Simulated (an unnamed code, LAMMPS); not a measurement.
## Charge trapping in glassy 73SiO2-12SrO-7K2O-7P2O5 (mol %) (130 atoms)

Aim: add and remove one electron in glassy 73SiO2-12SrO-7K2O-7P2O5 (mol %) (130 atoms), with atoms held and relaxed, and read trapping energy and localisation.

Program: the unnamed code. Level of theory: Kohn-Sham DFT, PBE, PAW (set soft_2), plane waves. Results are calculated unless marked as measured.

## (1) Starting point

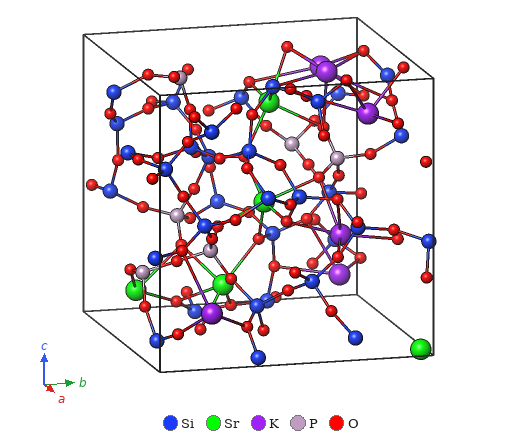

Start, viewed slightly off an axis; silicon blue, strontium green, potassium purple, phosphorus pink, oxygen red. Bonds to atoms that aren't drawn are left out. Some periodic images of atoms are drawn too.

The cell holds 130 atoms: 30 Si, 5 Sr, 6 K, 6 P and 83 O. Its edges and angles: a = 12.503 Å, b = 12.503 Å, c = 12.503 Å, α = 90.0°, β = 90.0°, γ = 90.0°. 130 atoms (30 Si, 5 Sr, 6 K, 6 P, 83 O) placed at random at 2.55 g/cm³, melted at 4000 K for 10 ps at fixed volume with the Morse and Coulomb pair potential with partial charges (Pedone, Malavasi, Menziani, Cormack and Segre, J. Phys. Chem. B 110, 11780 (2006)). Quenched from 4000 K to 300 K at 50 K/ps and fixed volume, held 10 ps at zero pressure, then minimised at fixed cell.

What the set-up can't give: The quench rate of 50 K/ps is orders of magnitude faster than experiment, which tends to freeze in extra defects. The starting topology of bonds comes from the classical model, and needn't be the one that DFT or experiment would give. Sampling is at Γ alone, for a cell whose shortest periodic width is 13 Å.

## (2) Single point at the start

The forces at the start show how far the geometry lies from a minimum of this functional.

Input file input.yaml:

```yaml
crystal:
  lattice:
    - [12.50281, 0.0, 0.0]
    - [0.0, 12.50281, 0.0]
    - [0.0, 0.0, 12.50281]
  atoms:
    - { symbol: Si, position: [0.21821, 0.61038, 0.04911] }
    - { symbol: Si, position: [0.94058, 0.41263, 0.58985] }
    - { symbol: Si, position: [0.8678, 0.61476, 0.91058] }
    - { symbol: Si, position: [0.91497, 0.38308, 0.01095] }
    - { symbol: Si, position: [0.18262, 0.04714, 0.47225] }
    - { symbol: Si, position: [0.64714, 0.51143, 0.92276] }
    - { symbol: Si, position: [0.15779, 0.36354, 0.01282] }
    - { symbol: Si, position: [0.30894, 0.37236, 0.60414] }
    - { symbol: Si, position: [0.14355, 0.28782, 0.76959] }
    - { symbol: Si, position: [0.27008, 0.61609, 0.30356] }
    - { symbol: Si, position: [0.40896, 0.99714, 0.8818] }
    - { symbol: Si, position: [0.00721, 0.92863, 0.73264] }
    - { symbol: Si, position: [0.22309, 0.0605, 0.72383] }
    - { symbol: Si, position: [0.75128, 0.57916, 0.5433] }
    - { symbol: Si, position: [0.04763, 0.56403, 0.74923] }
    - { symbol: Si, position: [0.88811, 0.58797, 0.26761] }
    - { symbol: Si, position: [0.80658, 0.07403, 0.68619] }
    - { symbol: Si, position: [0.72864, 0.43099, 0.15409] }
    - { symbol: Si, position: [0.87232, 0.75942, 0.44878] }
    - { symbol: Si, position: [0.70858, 0.40742, 0.70932] }
    - { symbol: Si, position: [0.93375, 0.20797, 0.8401] }
    - { symbol: Si, position: [0.94502, 0.99837, 0.39968] }
    - { symbol: Si, position: [0.07597, 0.89839, 0.22156] }
    - { symbol: Si, position: [0.51712, 0.24935, 0.69126] }
    - { symbol: Si, position: [0.99475, 0.71596, 0.07905] }
    - { symbol: Si, position: [0.57253, 0.00246, 0.69897] }
    - { symbol: Si, position: [0.27281, 0.82206, 0.44069] }
    - { symbol: Si, position: [0.69882, 0.07315, 0.04332] }
    - { symbol: Si, position: [0.07738, 0.46854, 0.38553] }
    - { symbol: Si, position: [0.83559, 0.21, 0.47924] }
    - { symbol: Sr, position: [0.92577, 0.97424, 0.0072] }
    - { symbol: Sr, position: [0.29821, 0.1086, 0.13575] }
    [... 92 atom lines left out ...]
    - { symbol: O, position: [0.20855, 0.35326, 0.68093] }
    - { symbol: O, position: [0.52007, 0.98244, 0.81613] }
    - { symbol: O, position: [0.40795, 0.29589, 0.64742] }
    - { symbol: O, position: [0.66426, 0.47288, 0.04918] }
    - { symbol: O, position: [0.53161, 0.7124, 0.55778] }
    - { symbol: O, position: [0.48432, 0.29215, 0.024] }
kpoints:
  mp_grid: { grid: [1, 1, 1] }
hamiltonian:
  xc: pbe
scf:
  occupations: { method: fixed }
output:
  forces: true
```

Started as:

```sh
dft run input.yaml --threads 4 --pin off --max-ram 8192MiB --backend cpu --events-out ev --progress --plain --runs-dir out
```

Numbers of over 12 decimals in the logs are rounded to 6 here.

Log:

```text
Engine: dft, x86_64-unknown-linux-gnu
Pseudopotentials: kind: paw
Pseudopotential: Si, paw, valence charge 4, recommended cutoff 420 eV (normal), Si.paw
Pseudopotential: Sr, paw, valence charge 10, recommended cutoff 420 eV (normal), Sr.paw
Pseudopotential: K, paw, valence charge 9, recommended cutoff 420 eV (normal), K.paw
Pseudopotential: P, paw, valence charge 5, recommended cutoff 420 eV (normal), P.paw
Pseudopotential: O, paw, valence charge 6, recommended cutoff 420 eV (normal), O.paw
[... 5 lines on functional and potentials left out ...]
Crystal: 130 atoms, lattice volume = 1954.442 Å³
Basis set: ecut = 420 eV, 38161 PW (Γ), exchange–correlation on 180×180×180 points (8 copies of the dense FFT grid, shifted against one another)
Bands: 506, of which v1, the nominal top of the filled ones, is band 376 counted from 1 (375 counted from 0)
Symmetry: 1 space group operations
Space group: P1 (ITA 1), of the structure as read, at distance tolerance 1.3e-4 Å
k-points: 1
[... 11 lines on functional and potentials left out ...]
Initial density: superposition of atomic densities (neutral atoms: chi_scale 0, normalization atom), corrected by the library's trained network
Initial wavefunctions: pseudopotential atomic-orbital guess
Functional: x = pbe(κ = 0.804, μ = 0.219515), c = pbe(β = 0.066725)
SCF iter   1: F=—  HF=-97777.482584 eV  |F-HF|=—  |Δ(HF+E_count)|=         —  Δρ=2.44e-3  dr2=1.75e-1  ethr=1.77e-3  ⟨swp⟩=7.0  Hψ=1812  notcnv=0  defer=128
preconditioner: auto → Resta (q_TF=auto, 2.327 Å⁻¹)  ε∞=2.9  [insulator: Δε(μ)=2.865 eV  Ē_g=16.350 eV  n_scr=436 (ndim 8)  ℏωp=22.7 eV  f_vac=0.183  ε∞_Penn≈2.9]
SCF iter   2: F=—  HF=-97777.454609 eV  |F-HF|=—  |Δ(HF+E_count)|=   2.80e-2  Δρ=1.24e-3  dr2=3.94e-2  ethr=2.33e-5  ⟨swp⟩=5.0  Hψ=841  notcnv=0  defer=128
SCF iter   3: F=—  HF=-97777.455274 eV  |F-HF|=—  |Δ(HF+E_count)|=   6.65e-4  Δρ=5.62e-4  dr2=1.03e-2  ethr=5.25e-6  ⟨swp⟩=4.0  Hψ=675  notcnv=0  defer=116
automatic band count: iteration 3 solves 494 bands in place of 506: the levels show a gap, and the empty bands left out lie too high to hold charge; the band table lists the bands solved (type scf.n_extra_bands for more)
SCF iter   4: F=—  HF=-97777.454334 eV  |F-HF|=—  |Δ(HF+E_count)|=   9.40e-4  Δρ=2.36e-4  dr2=1.22e-3  ethr=1.37e-6  ⟨swp⟩=3.0  Hψ=725  notcnv=0  defer=116
SCF iter   5: F=—  HF=-97777.454301 eV  |F-HF|=—  |Δ(HF+E_count)|=   3.27e-5  Δρ=1.24e-4  dr2=2.79e-4  ethr=1.62e-7  ⟨swp⟩=3.0  Hψ=726  notcnv=0  defer=116
SCF iter   6: F=—  HF=-97777.454308 eV  |F-HF|=—  |Δ(HF+E_count)|=   6.53e-6  Δρ=3.48e-5  dr2=2.38e-5  ethr=3.71e-8  ⟨swp⟩=3.0  Hψ=694  notcnv=0  defer=116
SCF iter   7: F=—  HF=-97777.458676 eV  |F-HF|=—  |Δ(HF+E_count)|=   4.37e-3  Δρ=1.77e-5  dr2=5.82e-6  ethr=3.17e-9  ⟨swp⟩=3.0  Hψ=907  notcnv=0  defer=116
SCF iter   8: F=—  HF=-97777.458676 eV  |F-HF|=—  |Δ(HF+E_count)|=   1.42e-7  Δρ=7.21e-6  dr2=1.04e-6  ethr=7.73e-10  ⟨swp⟩=3.0  Hψ=720  notcnv=0  defer=116
SCF iter   9: F=—  HF=-97777.458676 eV  |F-HF|=—  |Δ(HF+E_count)|=   1.34e-7  Δρ=2.09e-6  dr2=1.12e-7  ethr=1.39e-10  ⟨swp⟩=3.0  Hψ=679  notcnv=0  defer=116
SCF iter  10: F=-97777.458676 eV  HF=-97777.458676 eV  |F-HF|=3.43e-8  |Δ(HF+E_count)|=   2.81e-8  Δρ=1.53e-6  dr2=4.04e-8  ethr=1.33e-11  ⟨swp⟩=6.0  Hψ=1487  notcnv=0
SCF 1 converged in 10 iterations: F = -97777.458676 eV  dr2 = 4.04e-8
  greatest PAW one-centre occupation: 0.987 electrons in one spin orbital (limit 2), on the K atom at site 36 (counted from 0), in its partial waves of l = 0
SCF converged after 10 iterations
Free energy (F): -97777.458676 eV
Harris-Foulkes:  -97777.458676 eV  (|F-HF|=3.43e-8)
Internal energy: -97777.458676 eV  (E = F + TS)
E sigma→0 (E₀):  -97777.458676 eV
Fermi energy:    4.360804 eV
--- Per-component energies (eV) ---
  E_band       = -4155.873079
  E_kinetic    = 19408.510313
  E_local      = -55751.056939  (includes V_loc(G=0)·N_el)
  E_nonlocal   = 5985.517890
  E_hartree    = 20621.427936
  E_xc         = -9903.201356
  E_vxc        = -11483.370934  (∫ρ·V_xc dr)
  E_paw        = -50168.018356  (= ΣΔE_a)
  E_vpaw       = -3558.536416  (= ΣTr[D̂ρ^β])
  E_aug_tail   = 0.212806  (compensation charges beyond the density's cutoff)
  E_ewald      = -27970.850969
  E_smearing   = -0.000000  (= −TS)
  E_closure    = -0.000000  (closes the sum)
  Σ components = -97777.458676   (vs F -97777.458676, Δ=0.00e0)
--- Forces (eV/Å), atoms counted from 1 ---
  atom   1  Si    -1.29641613    -0.72850479     1.96564286
  atom   2  Si    -2.45395658     1.55371712    -0.54837344
  atom   3  Si     0.80009967    -2.98349312     0.29016618
  atom   4  Si     0.14526284     1.24429493    -1.46177562
  atom   5  Si    -1.10903916    -0.15756537     1.24004058
  atom   6  Si     2.23750712    -0.65723440    -0.64265668
  atom   7  Si    -1.34046187     0.29659052    -1.26799354
  atom   8  Si    -0.01081697    -1.20763062     0.48331075
  atom   9  Si    -0.69320843    -1.69489371     0.58745531
  atom  10  Si    -1.04423263    -1.23777221    -0.13631638
  atom  11  Si     1.11359528     2.68626166    -1.98703979
  atom  12  Si    -0.07937207     0.70744077    -0.48958509
  atom  13  Si    -0.78477746     0.34734093    -0.76247423
  atom  14  Si     1.73577236    -1.90156660     0.71723564
[...]
atom 129  O      0.82905238    -0.36815709    -0.80746917
  atom 130  O     -0.78590296     0.75032638     0.51038763
  max |Σ_I F_I| component: 4.54e-5 eV/Å
```

Wall time 20 s (4 threads of AMD EPYC 9R14 (Zen 4), shared host); peak memory 2.7 GiB; 66 s of CPU time.

The r.m.s. force at the start is 0.99 eV/Å.

## (3) Relaxation

The atoms are relaxed in the fixed cell, aiming at the force tolerance of the input.

Input file input.yaml:

```yaml
crystal:
  lattice:
    - [12.50281, 0.0, 0.0]
    - [0.0, 12.50281, 0.0]
    - [0.0, 0.0, 12.50281]
  atoms:
    [... the 130 atom lines of step 2 ...]
kpoints:
  mp_grid: { grid: [1, 1, 1] }
hamiltonian:
  xc: pbe
scf:
  occupations: { method: fixed }
output:
  forces: true
relax:
  f_tol: 0.05
  max_steps: 120
```

Log:

```text
[...]
Crystal: 130 atoms, lattice volume = 1954.442 Å³
Basis set: ecut = 420 eV, 38161 PW (Γ), exchange–correlation on 180×180×180 points (8 copies of the dense FFT grid, shifted against one another)
Bands: 506, of which v1, the nominal top of the filled ones, is band 376 counted from 1 (375 counted from 0)
Symmetry: 1 space group operations
[...]
k-points: 1
[...]
SCF iter   1: F=—  HF=-97777.482585 eV  |F-HF|=—  |Δ(HF+E_count)|=         —  Δρ=2.44e-3  dr2=1.75e-1  ethr=1.77e-3  ⟨swp⟩=7.0  Hψ=1812  notcnv=0  defer=128
[...]
SCF iter   6: F=-97777.458669 eV  HF=-97777.458669 eV  |F-HF|=3.51e-8  |Δ(HF+E_count)|=   3.95e-6  Δρ=3.38e-5  dr2=2.27e-5  ethr=8.31e-9  ⟨swp⟩=4.0  Hψ=1784  notcnv=0
SCF 1 converged in 6 iterations: F = -97777.458669 eV  dr2 = 2.27e-5
[...]
relax step   1: F+E_penalty+E_count = -97777.45866913 eV  Δ(F+E_penalty+E_count) = +0.000e0 eV  max|allowed force component| = 2.983e0 eV/Å  Δτ_max = 0.0000 Å  (6 SCF iters, dr2 threshold 6.25e-5 eV, accepted)
[... from here on, the SCF cycles and remarks between the steps are left out ...]
relax step   2: F+E_penalty+E_count = -97780.97666602 eV  Δ(F+E_penalty+E_count) = -3.518e0 eV  max|allowed force component| = 2.019e0 eV/Å  Δτ_max = 0.1949 Å  (7 SCF iters, dr2 threshold 1.00e-4 eV, accepted)
relax step   3: F+E_penalty+E_count = -97783.11021449 eV  Δ(F+E_penalty+E_count) = -2.134e0 eV  max|allowed force component| = 1.091e0 eV/Å  Δτ_max = 0.1942 Å  (7 SCF iters, dr2 threshold 1.00e-4 eV, accepted)
relax step   4: F+E_penalty+E_count = -97783.78731063 eV  Δ(F+E_penalty+E_count) = -6.771e-1 eV  max|allowed force component| = 7.808e-1 eV/Å  Δτ_max = 0.1983 Å  (7 SCF iters, dr2 threshold 1.00e-4 eV, accepted)
relax step   5: F+E_penalty+E_count = -97784.33618392 eV  Δ(F+E_penalty+E_count) = -5.489e-1 eV  max|allowed force component| = 7.399e-1 eV/Å  Δτ_max = 0.1928 Å  (7 SCF iters, dr2 threshold 1.00e-4 eV, accepted)
relax step   6: F+E_penalty+E_count = -97784.64854786 eV  Δ(F+E_penalty+E_count) = -3.124e-1 eV  max|allowed force component| = 8.670e-1 eV/Å  Δτ_max = 0.1937 Å  (7 SCF iters, dr2 threshold 1.00e-4 eV, accepted)
relax step   7: F+E_penalty+E_count = -97785.01475789 eV  Δ(F+E_penalty+E_count) = -3.662e-1 eV  max|allowed force component| = 8.755e-1 eV/Å  Δτ_max = 0.1952 Å  (7 SCF iters, dr2 threshold 1.00e-4 eV, accepted)
relax step   8: F+E_penalty+E_count = -97785.23863358 eV  Δ(F+E_penalty+E_count) = -2.239e-1 eV  max|allowed force component| = 4.404e-1 eV/Å  Δτ_max = 0.1947 Å  (6 SCF iters, dr2 threshold 1.00e-4 eV, accepted)
relax step   9: F+E_penalty+E_count = -97785.36373702 eV  Δ(F+E_penalty+E_count) = -1.251e-1 eV  max|allowed force component| = 3.033e-1 eV/Å  Δτ_max = 0.1954 Å  (7 SCF iters, dr2 threshold 4.91e-5 eV, accepted)
relax step  10: F+E_penalty+E_count = -97785.44559440 eV  Δ(F+E_penalty+E_count) = -8.186e-2 eV  max|allowed force component| = 2.683e-1 eV/Å  Δτ_max = 0.1957 Å  (7 SCF iters, dr2 threshold 2.33e-5 eV, accepted)
relax step  11: F+E_penalty+E_count = -97785.50015260 eV  Δ(F+E_penalty+E_count) = -5.456e-2 eV  max|allowed force component| = 3.227e-1 eV/Å  Δτ_max = 0.1000 Å  (6 SCF iters, dr2 threshold 3.41e-5 eV, accepted)
relax step  12: F+E_penalty+E_count = -97785.53976829 eV  Δ(F+E_penalty+E_count) = -3.962e-2 eV  max|allowed force component| = 1.945e-1 eV/Å  Δτ_max = 0.0601 Å  (5 SCF iters, dr2 threshold 8.15e-5 eV, accepted)
relax step  13: F+E_penalty+E_count = -97785.57415805 eV  Δ(F+E_penalty+E_count) = -3.439e-2 eV  max|allowed force component| = 1.661e-1 eV/Å  Δτ_max = 0.0478 Å  (6 SCF iters, dr2 threshold 1.37e-5 eV, accepted)
relax step  14: F+E_penalty+E_count = -97785.58755914 eV  Δ(F+E_penalty+E_count) = -1.340e-2 eV  max|allowed force component| = 2.100e-1 eV/Å  Δτ_max = 0.1365 Å  (7 SCF iters, dr2 threshold 1.00e-5 eV, accepted)
relax step  15: F+E_penalty+E_count = -97785.61993816 eV  Δ(F+E_penalty+E_count) = -3.238e-2 eV  max|allowed force component| = 1.092e-1 eV/Å  Δτ_max = 0.1171 Å  (6 SCF iters, dr2 threshold 3.21e-5 eV, accepted)
relax step  16: F+E_penalty+E_count = -97785.62847887 eV  Δ(F+E_penalty+E_count) = -8.541e-3 eV  max|allowed force component| = 8.519e-2 eV/Å  Δτ_max = 0.0216 Å  (6 SCF iters, dr2 threshold 3.22e-6 eV, accepted)
relax step  17: F+E_penalty+E_count = -97785.63415576 eV  Δ(F+E_penalty+E_count) = -5.677e-3 eV  max|allowed force component| = 7.728e-2 eV/Å  Δτ_max = 0.0203 Å  (8 SCF iters, accepted)
relax step  18: F+E_penalty+E_count = -97785.63918009 eV  Δ(F+E_penalty+E_count) = -5.024e-3 eV  max|allowed force component| = 4.969e-2 eV/Å  Δτ_max = 0.0386 Å  (7 SCF iters, dr2 threshold 3.64e-6 eV, accepted)
relax step  19: F+E_penalty+E_count = -97785.63918016 eV  Δ(F+E_penalty+E_count) = -7.184e-8 eV  max|allowed force component| = 4.967e-2 eV/Å  Δτ_max = 0.0000 Å  (3 SCF iters, accepted)
SCF converged after 3 iterations
Free energy (F): -97785.639180 eV
[...]
Internal energy: -97785.639180 eV  (E = F + TS)
E sigma→0 (E₀):  -97785.639180 eV
Fermi energy:    3.612248 eV
[...]
Σ components = -97785.639180   (vs F -97785.639180, Δ=0.00e0)
--- Forces (eV/Å), atoms counted from 1 ---
  atom   1  Si     0.00877057     0.00577440     0.00155935
  atom   2  Si    -0.01973924    -0.00173525     0.00888555
  atom   3  Si    -0.01225933     0.01458680    -0.00312996
  atom   4  Si    -0.01139349     0.00912990    -0.01739076
[...]
atom 130  O     -0.00154540     0.01206516    -0.00194299
  max |Σ_I F_I| component: 2.43e-4 eV/Å
--- Relaxed structure (19 steps of the walk, 19 accepted, 0 SCFs on fresh bases) ---
  F+E_penalty+E_count = -97785.63918016 eV   max|allowed force component| = 4.967e-2 eV/Å
  atoms:
    - { symbol: Si, position: [0.236453, 0.610960, 0.057393] }
    - { symbol: Si, position: [0.926187, 0.420289, 0.580994] }
    - { symbol: Si, position: [0.890568, 0.620817, 0.921149] }
    - { symbol: Si, position: [0.928717, 0.383385, 0.00919115] }
[...]
- { symbol: O, position: [0.482372, 0.269401, 0.038892] }
```

Wall time 3.4 min (4 threads); peak memory 2.7 GiB.

The relaxation converged after 19 steps, 8.18 eV below its start, with a largest force component of 0.050 eV/Å.

(Continued in part 2 of 4.)

[Logs are printed without paths, hosts, clocks, repeated set-up lines and the standing remarks that a program may print on its own settings, such as how far it seeks lower states.]

[Hosts, paths, dates, database ids (printed as entryN), source tags and the programs' standing remarks are cut or masked in the printed files.]
